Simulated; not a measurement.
# The band structure of SnPbSe₂

A single layer of SnPbSe₂ with a rectangular cell, 2.8 Å from its lowest to its highest nuclei; a = 4.422 Å and b = 4.349 Å in the plane. These bands were calculated with the PBE functional (a plane-wave cutoff of 420 eV and 6 × 6 × 1 k-points). Dots are the computed points. Zero is the top of the valence band.

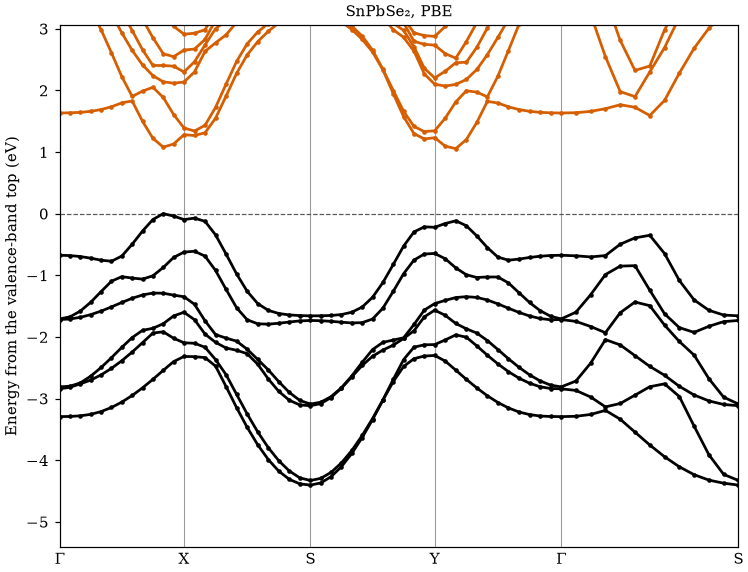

## Read from the plot

1. Where on the path does the valence band peak?
2. Where is the bottom of the conduction band?
3. Is the gap on this path direct, and how large is it?

## Answers

1. Between X and Γ (about 17 % of the way from X).
2. Between Y and Γ (about 17 % of the way from Y).
3. Indirect, 1.06 eV; the smallest vertical gap is 1.08 eV.

Gaps from PBE tend to fall short of measured ones, often by a third or more. Spin–orbit coupling is left out.

Cost of the run (SCF and bands, PBE, SnPbSe2, 4 atoms, k-mesh 6×6×1, cutoff 420 eV): 11 s of wall time on 4 threads of Intel Xeon 6975P-C (Granite Rapids), shared host.
